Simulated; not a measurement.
HCl: geometry relaxation

System: HCl.
Method: RKS PBE0-D4/def2-TZVP.

Figures and captions count atoms from 1; the log counts them from 0 in places.

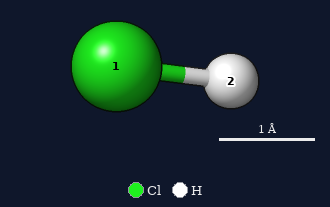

The structure as given in the input (ball-and-stick view, seen at a tilt; atoms are numbered from 1 in the order of the input).

Input file
```yaml
crystal:
  periodic: [false, false, false]
  atoms:
    - {symbol: Cl, position_ang: [3.140209, -0.273178, -1.043362]}
    - {symbol: H, position_ang: [1.882182, -0.210954, -0.718166]}
basis:
  gaussian: {orbitals: def2-TZVP}
hamiltonian: {xc: pbe0, dispersion: d4}
relax: {f_tol: 0.005, max_steps: 200}
```

Launch command:
```bash
dft run in.yaml --threads 8 --pin off --events-out ev --progress --plain --max-ram 19148MiB
```

Log
```
Functional definition: PBE0
  name "PBE0"
  cite "Adamo & Barone, J. Chem. Phys. 110, 6158 (1999) doi:10.1063/1.478522"
  cite "Perdew, Burke & Ernzerhof, Phys. Rev. Lett. 77, 3865 (1996) doi:10.1103/PhysRevLett.77.3865"
  parent pbe
  parameter a = 0.25
  parameter kappa = 0.804
  parameter beta = 0.06672455060314922
  exchange = (1 - a)*pbe_x(kappa = kappa, mu = beta*pi^2/3) + a*exact_x
  correlation = pbe_c(beta = beta)
312 factors; their error is unknown
mean field evaluation 1: about -12535.0496 eV, gradient 9.4e0 eV
mean field evaluation 2: about -12535.1258 eV, gradient 8.8e0 eV
mean field evaluation 4: about -12535.2702 eV, gradient 2.3e-1 eV
mean field evaluation 8: about -12535.3089 eV, gradient 6.1e-4 eV
mean field -12535.30891347 eV, -460.6641058325 hartree, gradient 4.2e-5 eV, S^2 0.000000; 0 other end points of the search recorded, 0 dependent functions left out
the calculation of the forces begins
reference -12535.30892893 eV, -460.6641064007 hartree; 9, 9 occupied and 34, 34 virtual orbitals, 312 factors
relax step   1: F+E_penalty+E_count = -12535.31350846 eV  Δ(F+E_penalty+E_count) = +0.000e0 eV  max|allowed force component| = 6.488e-1 eV/Å  Δτ_max = 0.0000 Å  (21 SCF iters, accepted)
these checks for a lower state are left out or cut short: starts, cluster_reference, orbital_swaps, neighbouring_geometries, increment
312 factors; their error is unknown
mean field evaluation 16: about -12535.3152 eV, gradient 9.2e-6 eV
mean field -12535.31524893 eV, -460.6643386562 hartree, gradient 9.5e-6 eV, S^2 0.000000; 0 other end points of the search recorded, 0 dependent functions left out
the calculation of the forces begins
reference -12535.31526431 eV, -460.6643392217 hartree; 9, 9 occupied and 34, 34 virtual orbitals, 312 factors
relax step   2: F+E_penalty+E_count = -12535.31983367 eV  Δ(F+E_penalty+E_count) = -6.325e-3 eV  max|allowed force component| = 2.656e-1 eV/Å  Δτ_max = 0.0067 Å  (25 SCF iters, accepted)
these checks for a lower state are left out or cut short: starts, cluster_reference, orbital_swaps, neighbouring_geometries, increment
312 factors; their error is unknown
mean field -12535.31645707 eV, -460.6643830545 hartree, gradient 1.0e-5 eV, S^2 0.000000; 0 other end points of the search recorded, 0 dependent functions left out
the calculation of the forces begins
reference -12535.31647241 eV, -460.6643836183 hartree; 9, 9 occupied and 34, 34 virtual orbitals, 312 factors
relax step   3: F+E_penalty+E_count = -12535.32103472 eV  Δ(F+E_penalty+E_count) = -1.201e-3 eV  max|allowed force component| = 9.816e-3 eV/Å  Δτ_max = 0.0045 Å  (25 SCF iters, accepted)
these checks for a lower state are left out or cut short: starts, cluster_reference, orbital_swaps, neighbouring_geometries, increment
312 factors; their error is unknown
mean field evaluation 32: about -12535.3165 eV, gradient 2.6e-5 eV
mean field -12535.31645821 eV, -460.6643830964 hartree, gradient 2.6e-5 eV, S^2 0.000000; 0 other end points of the search recorded, 0 dependent functions left out
the calculation of the forces begins
reference -12535.31647355 eV, -460.6643836603 hartree; 9, 9 occupied and 34, 34 virtual orbitals, 312 factors
relax step   4: F+E_penalty+E_count = -12535.32103619 eV  Δ(F+E_penalty+E_count) = -1.460e-6 eV  max|allowed force component| = 2.795e-3 eV/Å  Δτ_max = 0.0002 Å  (16 SCF iters, accepted)
```

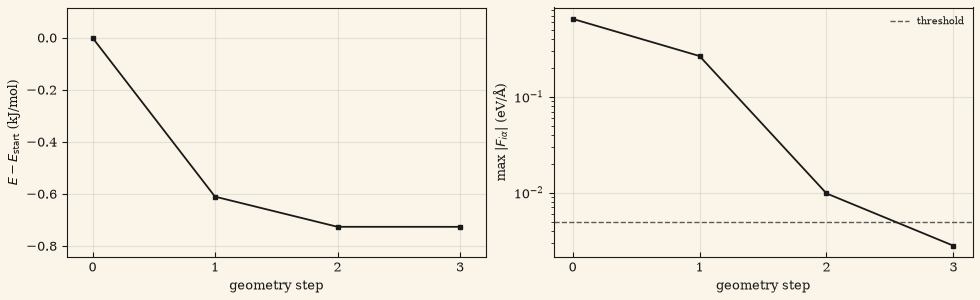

Progress of the relaxation, step by step (the first geometry is step 0 here and step 1 in the log). After 3 geometry steps the energy has fallen by 0.73 kJ/mol. The largest force component goes from 0.65 to 0.0028 eV/Å. The largest moves after the best rigid fit, 0.011 Å, are those of Cl1 and H2. Largest moves by element: Cl 0.011 Å, H 0.011 Å. Distances before and after: Cl1–H2 1.301 → 1.279 Å. (Atoms are counted from 1 in the order of the input.)

```
312 factors; their error is unknown
mean field -12535.31645821 eV, -460.6643830964 hartree, gradient 2.6e-5 eV, S^2 0.000000; 1 other end points of the search recorded, 0 dependent functions left out
the calculation of the forces begins
reference -12535.31647355 eV, -460.6643836603 hartree; 9, 9 occupied and 34, 34 virtual orbitals, 312 factors
Total energy: -12535.32105153 eV, -460.6645518980 hartree
Atom 0 at     3.129615    -0.272654    -1.040624 Å, force    -0.002795     0.000138     0.000723 eV/Å
Atom 1 at     1.892776    -0.211478    -0.720904 Å, force     0.002795    -0.000138    -0.000723 eV/Å
Dipole moment:    -0.253984     0.012562     0.065654 e Å
```

Trajectory as extended XYZ (Å, eV, eV/Å), 4 frames, from step=1 to step=4
```
2
Properties=species:S:1:pos:R:3:forces:R:3 step=1 energy=-12535.31351
Cl    3.1402   -0.2732   -1.0434   -0.6488   0.0321   0.1677
H     1.8822   -0.2110   -0.7182    0.6488  -0.0321  -0.1677
2
Properties=species:S:1:pos:R:3:forces:R:3 step=2 energy=-12535.31983
Cl    3.1338   -0.2729   -1.0417   -0.2656   0.0131   0.0687
H     1.8886   -0.2113   -0.7198    0.2656  -0.0131  -0.0687
2
Properties=species:S:1:pos:R:3:forces:R:3 step=3 energy=-12535.32104
Cl    3.1294   -0.2726   -1.0406    0.0098  -0.0005  -0.0025
H     1.8930   -0.2115   -0.7210   -0.0098   0.0005   0.0025
2
Properties=species:S:1:pos:R:3:forces:R:3 step=4 energy=-12535.32104
Cl    3.1296   -0.2727   -1.0406   -0.0028   0.0001   0.0007
H     1.8928   -0.2115   -0.7209    0.0028  -0.0001  -0.0007
```

Results in brief

| quantity | value |
| --- | --- |
| outcome | converged |
| total energy | −12535.3211 eV |
| mean-field energy | −12535.3165 eV |
| dispersion energy | −0.0046 eV |
| SCF solution under orbital rotations | stable |
| largest force (length of the vector) at the end | 0.003 eV/Å |
| dipole moment | 1.26 D |
| hardware | 8 threads of Arm Neoverse V2, 23 GiB of memory available, shared host |
| peak memory | 0.6 GiB |

Timing: the PBE0-D4/def2-TZVP relaxation behind this (2 atoms in its input) took 0.5 s of wall time on 8 threads of Arm Neoverse V2. The machine was shared, and the program was a development build.
